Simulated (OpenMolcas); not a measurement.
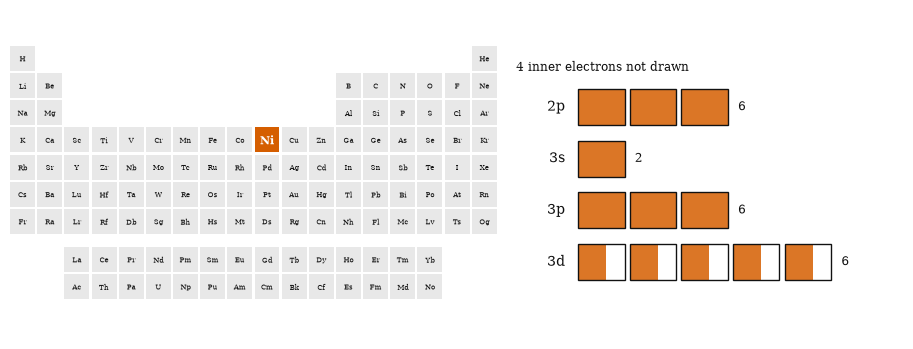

Left, the place of nickel in the periodic table; right, the outer shells of the leading configuration of the lowest level: a box for each of the 2l + 1 orbitals, shaded by the share of the shell that is filled, with the electron count at the right.

## Multiconfigurational calculation for Ni⁴⁺ (part 1 of 2)

- system: Ni⁴⁺, among 6 point charges of −2.2 e at 1.82 Å, trigonal antiprism (D3d), axial distortion 1.06, whose field is part of the energies.
- method: state-averaged CASSCF, active space 6 electrons in the shell 3d, basis ANO-RCC-VTZP, DKH2 scalar Hamiltonian, spin-orbit coupling by RASSI with atomic mean-field integrals (OpenMolcas)

**The input**
```
&GATEWAY
Coord
1

Ni 0.0 0.0 0.0
Basis=ANO-RCC-VTZP
Group=XYZ
NoMove
AngMom=0.0 0.0 0.0
AMFI
XField
3 Angstrom 0
0.000000 1.543780 0.963921 -2.200000
1.336953 -0.771890 0.963921 -2.200000
1.336953 0.771890 -0.963921 -2.200000
&SEWARD
&RASSCF
FileOrb=start.orb
Symmetry=1
Spin=5
nActEl=6 0 0
Inactive=3 6
Ras2=5 0
CIRoot=5 5 1
SDav=5
CIMx=300
Iter=120 100
PrWF=0.3
OrbListing=Nothing
MaxOrb=0
>>> COPY $Project.JobIph JOB001
&RASSCF
FileOrb=start.orb
Symmetry=1
Spin=3
nActEl=6 0 0
Inactive=3 6
Ras2=5 0
CIRoot=45 45 1
SDav=45
CIMx=300
Iter=120 100
PrWF=0.3
OrbListing=Nothing
MaxOrb=0
>>> COPY $Project.JobIph JOB002
&RASSCF
FileOrb=start.orb
Symmetry=1
Spin=1
nActEl=6 0 0
Inactive=3 6
Ras2=5 0
CIRoot=50 50 1
SDav=50
CIMx=300
Iter=120 100
PrWF=0.3
OrbListing=Nothing
MaxOrb=0
>>> COPY $Project.JobIph JOB003
&RASSI
NrOfJobIphs=3 5 45 50
1 2 3 4 5
1 2 3 4 5 6 7 8 9 10 11 12 13 14 15 16 17 18 19 20 21 22 23 24 25 26 27
28 29 30 31 32 33 34 35 36 37 38 39 40 41 42 43 44 45
1 2 3 4 5 6 7 8 9 10 11 12 13 14 15 16 17 18 19 20 21 22 23 24 25 26 27
28 29 30 31 32 33 34 35 36 37 38 39 40 41 42 43 44 45 46 47 48 49 50
IphNames
JOB001
JOB002
JOB003
EJob
SpinOrbit
DIPRint=1.0
SOCoupling=1000.0
Subsets=2
Property=9
'ANGMOM' 1 'ANGMOM' 2 'ANGMOM' 3 'MLTPL  1' 1 'MLTPL  1' 2 'MLTPL  1' 3
'AMFI' 1 'AMFI' 2 'AMFI' 3
SOProperty=3
'ANGMOM' 1 'ANGMOM' 2 'ANGMOM' 3
```

The file start.orb holds starting orbitals from an earlier step. A driver script formed the levels outside the program, from RASSI's spin-orbit matrix and the active-space energies, averaged over the components of each term or state.

Hardware: 1 thread of Intel Xeon (Sapphire Rapids), 288 GiB of memory available, shared host.

Run as:
```bash
OMP_NUM_THREADS=1 MOLCAS_MEM=1689 MOLCAS_PROJECT=a pymolcas a.inp > a.log  # once for each step of the input, in one work folder
```

**Output (extracts)**
```
--- SEWARD ---
Basis set label: NI.ANO-RCC...6S5P3D2F1G.

      Electronic valence basis set:
      ------------------
      Associated Effective Charge  28.000000 au
      Associated Actual Charge     28.000000 au
      Nuclear Model: Point charge

      Shell  nPrim  nBasis  Cartesian Spherical Contaminant
         s      21       6        X
         p      15       5        X
         d      10       3                 X
         f       6       2                 X
         g       4       1                 X
                  Relativistic Douglas-Kroll-Hess integrals:
                    - DKH order of Hamiltonian: 2
                    - DKH order of Properties : 0
                  Atomic mean-field integrals
--- RASSCF ---
Wave function specifications:
      -----------------------------

      Number of closed shell electrons          18
      Number of electrons in active shells       6
      Max number of holes in RAS1 space          0
      Max nr of electrons in RAS3 space          0
      Number of inactive orbitals                9
      Number of active orbitals                  5
      Number of secondary orbitals              45
      Spin quantum number                      2.0
      State symmetry                             1
Orbital specifications:
      -----------------------

      Symmetry species                           1   2
                                                ag  au
      Frozen orbitals                            0   0
      Inactive orbitals                          3   6
      Active orbitals                            5   0
      RAS1 orbitals                              0   0
      RAS2 orbitals                              5   0
      RAS3 orbitals                              0   0
      Secondary orbitals                        22  23
      Deleted orbitals                           0   0
      Number of basis functions                 30  29
      Number of CSFs                             5
      Number of root(s) required                 5
      Iter CI   SX   CI       RASSCF       Energy    max ROT     max BLB   max BLB  Level Ln srch  Step   QN
          iter iter root      energy       change     param      element    value   shift minimum  type update
 Nr of preliminary CI iterations:   1
      Total energies have been shifted. Add                -1000.00 au
        1   1    9    0  -529.47645202    0.00E+00  -2.07E-01*   7  15 1  8.47E-01*  0.00   0.00    SX    NO
        2   1   12    0  -530.32118278   -8.45E-01* -4.74E-02    6  12 2  4.14E-01*  0.21   0.00    SX    NO
        3   1   12    0  -530.40217850   -8.10E-02* -3.09E-02    4  10 2 -1.30E-01*  0.00   0.00    SX    NO
        4   1   11    0  -530.41212394   -9.95E-03* -1.64E-02    6  12 2  8.62E-02*  0.12   0.00    SX    NO
        5   1   11    0  -530.41555901   -3.44E-03* -5.69E-03    4  10 2 -4.58E-02*  0.05   0.65    QN   YES
        6   1    8    0  -530.41700684   -1.45E-03* -1.22E-03    4  10 2 -6.64E-04*  0.07   1.01    QN   YES
        7   1    7    0  -530.41700715   -3.09E-07*  6.22E-04    6  10 1 -3.77E-04*  0.07   0.60    QN   YES
        8   1    6    0  -530.41700744   -2.91E-07*  2.09E-05    6  12 2  4.60E-05   0.07   0.97    QN   YES
        9   1    4    0  -530.41700744   -1.69E-09   6.23E-07    4  10 2 -5.62E-06   0.07   0.90    QN   YES
      Convergence after  9 iterations
       10   1    4    0  -530.41700744   -2.27E-11   6.23E-07    6  12 2  2.65E-07   0.07   0.90    QN   YES
      Natural orbitals and occupation numbers for root  1
      sym 1:   1.000000   1.000000   2.000000   1.000000   1.000000
      Natural orbitals and occupation numbers for root  2
      sym 1:   1.000000   1.000000   1.000000   1.000000   2.000000
      Natural orbitals and occupation numbers for root  3
      sym 1:   1.000000   1.000000   2.000000   1.000000   1.000000
::    RASSCF root number  1 Total energy:  -1530.42830017
::    RASSCF root number  2 Total energy:  -1530.42136511
::    RASSCF root number  3 Total energy:  -1530.42136509
::    RASSCF root number  4 Total energy:  -1530.40700342
::    RASSCF root number  5 Total energy:  -1530.40700340
--- RASSCF ---
Wave function specifications:
      -----------------------------

      Number of closed shell electrons          18
      Number of electrons in active shells       6
      Max number of holes in RAS1 space          0
      Max nr of electrons in RAS3 space          0
      Number of inactive orbitals                9
      Number of active orbitals                  5
      Number of secondary orbitals              45
      Spin quantum number                      1.0
      State symmetry                             1
Orbital specifications:
      -----------------------

      Symmetry species                           1   2
                                                ag  au
      Frozen orbitals                            0   0
      Inactive orbitals                          3   6
      Active orbitals                            5   0
      RAS1 orbitals                              0   0
      RAS2 orbitals                              5   0
      RAS3 orbitals                              0   0
      Secondary orbitals                        22  23
      Deleted orbitals                           0   0
      Number of basis functions                 30  29
      Number of CSFs                            45
      Number of root(s) required                45
      Iter CI   SX   CI       RASSCF       Energy    max ROT     max BLB   max BLB  Level Ln srch  Step   QN
          iter iter root      energy       change     param      element    value   shift minimum  type update
 Nr of preliminary CI iterations:   1
      Total energies have been shifted. Add                -1000.00 au
        1   1   10    0  -530.21307985    0.00E+00   6.91E-03    8  16 1 -1.86E-02*  0.07   0.00    SX    NO
        2   1   10    0  -530.21363233   -5.52E-04* -1.82E-03    4  12 2 -1.48E-02*  0.05   0.00    SX    NO
        3   1   10    0  -530.21370240   -7.01E-05*  1.18E-03    4  12 2  6.27E-03*  0.06   0.00    SX    NO
        4   1   10    0  -530.21372388   -2.15E-05* -6.51E-04    4  12 2 -3.95E-03*  0.06   0.00    SX    NO
        5   1    9    0  -530.21373088   -6.99E-06*  2.40E-04    4  12 2  2.21E-03*  0.06   0.63    QN   YES
        6   1    6    0  -530.21373437   -3.50E-06* -4.93E-05    6  10 1 -1.54E-05   0.06   1.00    QN   YES
        7   1    5    0  -530.21373437   -5.37E-10   2.18E-05    6  10 1  1.23E-05   0.06   0.56    QN   YES
      Convergence after  7 iterations
        8   1    5    0  -530.21373438   -7.91E-10   2.18E-05    3  11 1  6.45E-07   0.06   0.56    QN   YES
      Natural orbitals and occupation numbers for root  1
      sym 1:   0.674219   0.674211   1.763764   1.443906   1.443900
      Natural orbitals and occupation numbers for root  2
      sym 1:   0.874273   0.594656   1.356190   1.478344   1.696537
      Natural orbitals and occupation numbers for root  3
      sym 1:   0.597993   0.871538   1.692993   1.495956   1.341520
::    RASSCF root number  1 Total energy:  -1530.29505306
::    RASSCF root number  2 Total energy:  -1530.29479043
::    RASSCF root number  3 Total energy:  -1530.29479043
::    RASSCF root number  4 Total energy:  -1530.29079556
::    RASSCF root number  5 Total energy:  -1530.29079556
::    RASSCF root number  6 Total energy:  -1530.28949584
::    RASSCF root number  7 Total energy:  -1530.28456718
::    RASSCF root number  8 Total energy:  -1530.28456718
::    RASSCF root number  9 Total energy:  -1530.28146629
::    RASSCF root number 10 Total energy:  -1530.28054020
::    RASSCF root number 11 Total energy:  -1530.28054020
::    RASSCF root number 12 Total energy:  -1530.27181963
::    RASSCF root number 13 Total energy:  -1530.27181963
::    RASSCF root number 14 Total energy:  -1530.27096986
::    RASSCF root number 15 Total energy:  -1530.26564836
::    RASSCF root number 16 Total energy:  -1530.26387720
::    RASSCF root number 17 Total energy:  -1530.26387719
::    RASSCF root number 18 Total energy:  -1530.26182576
::    RASSCF root number 19 Total energy:  -1530.26013261
::    RASSCF root number 20 Total energy:  -1530.26013261
::    RASSCF root number 21 Total energy:  -1530.25964043
::    RASSCF root number 22 Total energy:  -1530.25512618
::    RASSCF root number 23 Total energy:  -1530.25492844
::    RASSCF root number 24 Total energy:  -1530.25492844
::    RASSCF root number 25 Total energy:  -1530.24794151
::    RASSCF root number 26 Total energy:  -1530.24794151
::    RASSCF root number 27 Total energy:  -1530.24239497
::    RASSCF root number 28 Total energy:  -1530.24239497
::    RASSCF root number 29 Total energy:  -1530.24165713
::    RASSCF root number 30 Total energy:  -1530.24109225
--- RASSCF ---
Wave function specifications:
      -----------------------------

      Number of closed shell electrons          18
      Number of electrons in active shells       6
      Max number of holes in RAS1 space          0
      Max nr of electrons in RAS3 space          0
      Number of inactive orbitals                9
      Number of active orbitals                  5
      Number of secondary orbitals              45
      Spin quantum number                      0.0
      State symmetry                             1
Orbital specifications:
      -----------------------

      Symmetry species                           1   2
                                                ag  au
      Frozen orbitals                            0   0
      Inactive orbitals                          3   6
      Active orbitals                            5   0
      RAS1 orbitals                              0   0
      RAS2 orbitals                              5   0
      RAS3 orbitals                              0   0
      Secondary orbitals                        22  23
      Deleted orbitals                           0   0
      Number of basis functions                 30  29
      Number of CSFs                            50
      Number of root(s) required                50
      Iter CI   SX   CI       RASSCF       Energy    max ROT     max BLB   max BLB  Level Ln srch  Step   QN
          iter iter root      energy       change     param      element    value   shift minimum  type update
 Nr of preliminary CI iterations:   1
      Total energies have been shifted. Add                -1000.00 au
        1   1   10    0  -530.11242646    0.00E+00   3.08E-03    4  12 1 -8.26E-03*  0.06   0.00    SX    NO
        2   1   10    0  -530.11256568   -1.39E-04* -8.21E-04    4  12 2 -7.43E-03*  0.05   0.00    SX    NO
        3   1    9    0  -530.11258349   -1.78E-05* -5.33E-04    4  12 2  3.21E-03*  0.06   0.00    SX    NO
        4   1    9    0  -530.11258905   -5.56E-06* -2.97E-04    4  12 2 -2.03E-03*  0.05   0.00    SX    NO
        5   1    9    0  -530.11259090   -1.85E-06* -1.10E-04    4  12 2  1.15E-03*  0.06   0.63    QN   YES
        6   1    5    0  -530.11259185   -9.44E-07*  1.32E-05    6  10 1 -4.07E-06   0.06   1.00    QN   YES
        7   1    4    0  -530.11259185   -5.34E-11   5.37E-06    6  10 1  2.87E-06   0.06   0.62    QN   YES
      Convergence after  7 iterations
        8   1    4    0  -530.11259185   -3.62E-11   5.37E-06    3  11 1  2.45E-07   0.06   0.62    QN   YES
      Natural orbitals and occupation numbers for root  1
      sym 1:   0.264444   0.264444   1.900310   1.785401   1.785401
      Natural orbitals and occupation numbers for root  2
      sym 1:   0.651146   0.651146   1.958782   1.369463   1.369464
      Natural orbitals and occupation numbers for root  3
      sym 1:   1.898462   0.382884   1.676911   1.235664   0.806079
::    RASSCF root number  1 Total energy:  -1530.23883212
::    RASSCF root number  2 Total energy:  -1530.23438714
::    RASSCF root number  3 Total energy:  -1530.22969657
::    RASSCF root number  4 Total energy:  -1530.22969656
::    RASSCF root number  5 Total energy:  -1530.22598979
::    RASSCF root number  6 Total energy:  -1530.22361787
::    RASSCF root number  7 Total energy:  -1530.22361786
::    RASSCF root number  8 Total energy:  -1530.21618528
::    RASSCF root number  9 Total energy:  -1530.21618526
::    RASSCF root number 10 Total energy:  -1530.21338351
::    RASSCF root number 11 Total energy:  -1530.21297848
::    RASSCF root number 12 Total energy:  -1530.21297847
::    RASSCF root number 13 Total energy:  -1530.21264653
::    RASSCF root number 14 Total energy:  -1530.20947151
::    RASSCF root number 15 Total energy:  -1530.20777867
::    RASSCF root number 16 Total energy:  -1530.20702539
::    RASSCF root number 17 Total energy:  -1530.20702538
::    RASSCF root number 18 Total energy:  -1530.20343053
::    RASSCF root number 19 Total energy:  -1530.20343053
::    RASSCF root number 20 Total energy:  -1530.19695367
::    RASSCF root number 21 Total energy:  -1530.19589423
::    RASSCF root number 22 Total energy:  -1530.19589423
::    RASSCF root number 23 Total energy:  -1530.17142894
::    RASSCF root number 24 Total energy:  -1530.16378292
::    RASSCF root number 25 Total energy:  -1530.16378290
::    RASSCF root number 26 Total energy:  -1530.15398512
::    RASSCF root number 27 Total energy:  -1530.14784038
::    RASSCF root number 28 Total energy:  -1530.14784037
::    RASSCF root number 29 Total energy:  -1530.12401357
::    RASSCF root number 30 Total energy:  -1530.12328334
```

(Continued in part 2.) Outcome of the run: converged.

Timing: the OpenMolcas run behind this took 30 s of wall time on one thread of Intel Xeon Platinum 8488C (Sapphire Rapids). The machine was shared with other jobs.
